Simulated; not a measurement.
# AlN: valence photoemission at three photon energies

AlN in the hexagonal space group P6₃mc; a = 3.113 Å and c = 4.981 Å. Computed with PBE (a plane-wave cutoff of 420 eV and 12 × 12 × 6 k-points); the density of states was taken on 18 × 18 × 10 k-points. Each shell's density of states is weighted with its atomic cross section and broadened (Gaussian of 0.9 eV, Lorentzian of 0.1 eV growing by 0.05 eV per eV of depth).

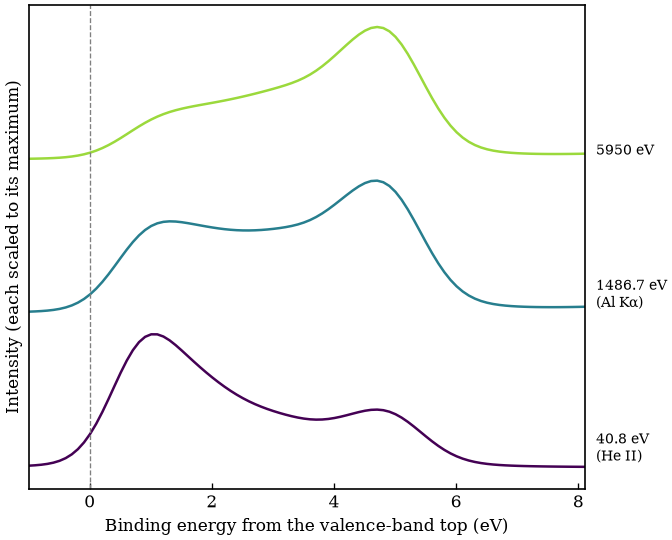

Shares of the plotted intensity:

```
    photon energy  N 2p (%)  Al 3s (%)  N 2s (%)  Al 3p (%)
  40.8 eV (He II)        97          1         1          1
1486.7 eV (Al Kα)        34         35        23          9
          5950 eV         9         61        25          4
```

The strongest peak in the plot lies at 1.0 eV for 40.8 eV photons and at 4.7 eV for 1486.7 eV photons. Al 3s gives 1 % of the plotted intensity at 40.8 eV and 61 % at 5950 eV. Another strong line lies outside the plot: N 2s at 12.9 eV (with 1486.7 and 5950 eV photons).

Kohn–Sham levels stand in for ionisation energies here, which is an approximation.

The run (SCF and DOS, PBE, AlN, 4 atoms, k-mesh 12×12×6, cutoff 420 eV, dense mesh 18×18×10) took 3.6 s on 4 threads of Arm Neoverse V2, shared host.
